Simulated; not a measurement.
# ZnSe: which phonons feel the volume

Stilleite (ZnSe) in the cubic space group F4̄3m, with a = 5.567 Å. Phonons computed with LDA by linear response on a 4 × 4 × 4 mesh of wavevectors (a plane-wave cutoff of 420 eV and 8 × 8 × 8 k-points).

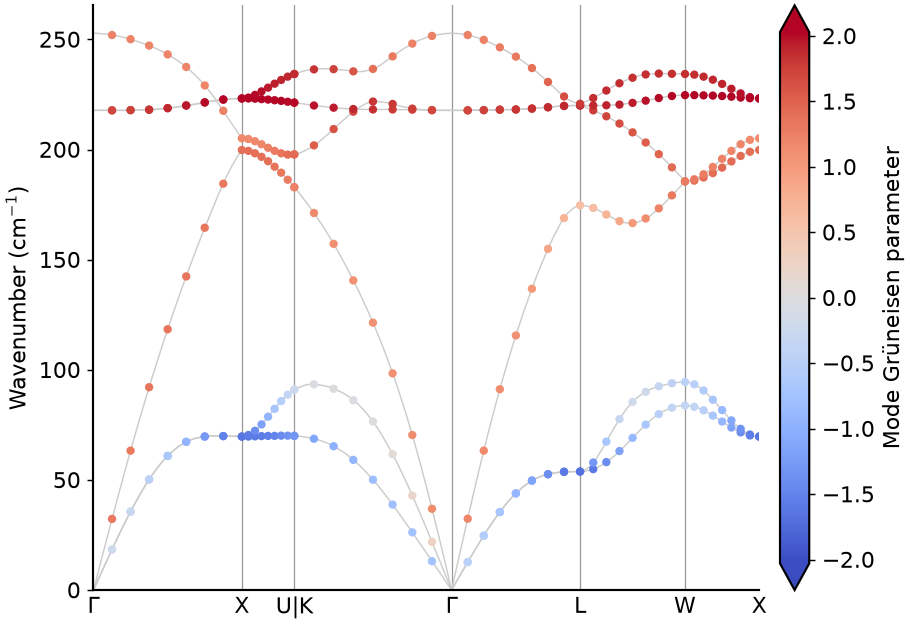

The Grüneisen parameter of a mode, −d ln ω / d ln V, tells how its frequency responds to a change of volume; here it comes from phonons at 98.5 and 101.5 % of the volume. Apart from Γ itself it runs on this path from −1.67 (at L, 53.8 cm⁻¹) to 2.03 (between X and Γ, about 13 % of the way from X, 223 cm⁻¹). 32 % of the points are negative: these modes stiffen as the crystal expands, and where they dominate, at low temperature, they can make it contract on heating.

Run time: 2.3 min on 4 threads of Arm Neoverse V1, shared host (DFPT phonons, LDA, ZnSe, 2 atoms, k-mesh 8×8×8, cutoff 420 eV, q-mesh 4×4×4).
